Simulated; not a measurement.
Take the following structure.

```
Te Mo
1.0
     3.49523    0.00000    0.00000
    -1.74762    3.02696    0.00000
     0.00000    0.00000    7.62440
Te Mo
2 1
Direct
  0.33333 0.66667 0.76142
  0.33333 0.66667 0.23858
  0.00000 0.00000 0.00000
```

Q: Describe what this structure looks like.

A: The structure is one of Te$_{2}$Mo. The symmetry is that of P-6m2 (No. 187), on a primitive hexagonal lattice. One cell contains 2 Te, 1 Mo, 3 atoms in all. About every Te there are three Mo in a trigonal pyramidal arrangement at 2.72 Å. Mo is linked to six Te in a trigonal prismatic arrangement at 2.72 Å. The bonds build Te2Mo layers parallel to (001).

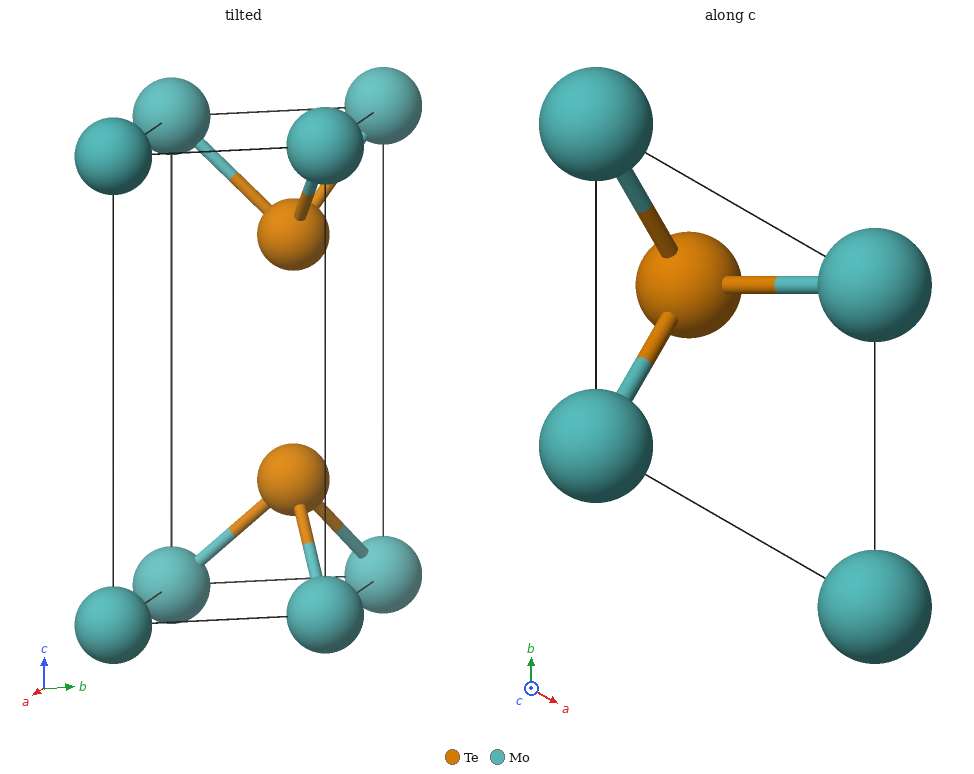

View slightly off an axis and along the c axis, drawn as a ball-and-stick model. One conventional unit cell is framed, with atoms on its boundary repeated.

Source of the structure: a structure listed in the Materials Project. Earlier steps of the study, as a rule a relaxation of our own, may have changed the cell and positions, so they can lie some per cent off the listed ones. It was run through an electronic-structure code as a DFT input.

A run of the PBE+D3(BJ) phonon calculation behind this took 93 s on 4 threads of Arm Neoverse V2, with a peak memory of 1.7 GiB. The command was `dft run input.yaml --threads 4 --pin off --max-ram 10240MiB --backend cpu --events-out ev --progress --plain --runs-dir out`. The host was shared, so the time is rough. The program was a development build.
